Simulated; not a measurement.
## Ta (Im-3m, 1 atom in the cell): heat capacity C_V against temperature, fitted and tested on a withheld row

System: Ta (Im-3m, 1 atom in the cell), 1 Ta in the cell. Cell as run: a = 2.842, b = 2.842, c = 2.842 Å, angles 109.5, 109.5, 109.5°, 1 atoms. From the study “Ta (Im-3m, 1 atom in the cell): from the cell to its phonons”.

Method: DFT PBEsol, scalar-relativistic, plane waves, PAW. Settings shared by all rows: cutoff 420 eV, 20×20×20 k-mesh, 4×4×4 q-mesh, Methfessel-Paxton occupations, smearing width 0.2 eV. The program's warnings: eigensolver not converged. Spin-orbit coupling is left out, which can matter for the heavy elements here. A phonon run warned that its eigensolver left some bands unconverged in a pass. These are harmonic frequencies at zero temperature: anharmonic shifts, linewidths and thermal expansion are left out.

Harmonic thermodynamic functions per atom, from the density of states. Interpolated from a 4×4×4 q mesh.

The table, with one value held back:

```csv
temperature (K),heat capacity C_V (J/mol-atom/K)
0,0.00
50,11.14
100,19.77
200,23.48
300,24.28
400,24.56
500,24.70
600,24.77
700,24.82
800,24.85
900,24.87
1000,?
```

**Question.** Choose a law, fit it, and give the withheld heat capacity C_V (temperature = 1000 K).

**Law.** At high temperature the harmonic heat capacity approaches 3R as C_V = 3R (1 − Θ²/20T² + b/T⁴), a parabola in 1/T², with Θ the second-moment Debye temperature. Only rows above 0.85 × 3R are used. In symbols, C_V = c0 + c1 w + c2 w², w = 10⁴/T², with heat capacity C_V in J/mol-atom/K.

**Fit.** Least squares on 8 rows gives c0 = 24.9435, c1 = -6.1307 and c2 = 1.1145.

```csv
temperature (K),w,computed,fit,computed − fit
200,0.25,23.48,23.480,0.000
300,0.11111,24.28,24.276,0.004
400,0.0625,24.56,24.565,-0.005
500,0.04,24.70,24.700,0.000
600,0.027778,24.77,24.774,-0.004
700,0.020408,24.82,24.819,0.001
800,0.015625,24.85,24.848,0.002
900,0.012346,24.87,24.868,0.002
```

The intercept, 24.94, stands against 3R = 24.94 J/(mol K). From the linear term, Θ = √(−20 × 10⁴ c1 / c0) = 222 K.

**Prediction.** At temperature = 1000 K, w = 0.01, so the law predicts 24.882 J/mol-atom/K. The computed value is 24.88 J/mol-atom/K, within one unit of its last digit of the prediction. The row lies beyond the fitted rows, so this is an extrapolation. The miss is of the size of the rounding of the printed values.

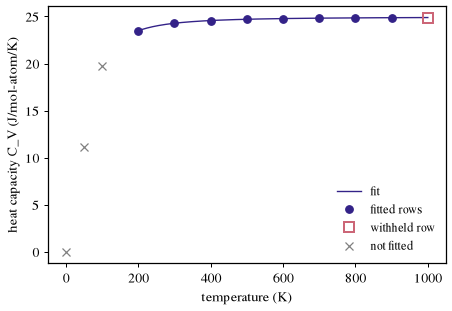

The rows, the fitted law and the withheld row.

Run time: 2.2 min on 4 threads of Arm Neoverse V1, shared host (DFPT phonons, PBEsol, Ta, 1 atom, k-mesh 20×20×20, cutoff 420 eV, q-mesh 4×4×4).

[Logs are printed without paths, hosts, clocks, repeated set-up lines and the standing remarks that a program may print on its own settings, such as how far it seeks lower states.]

[Hosts, paths, dates, database ids (printed as entryN), source tags and the programs' standing remarks are cut or masked in the printed files.]
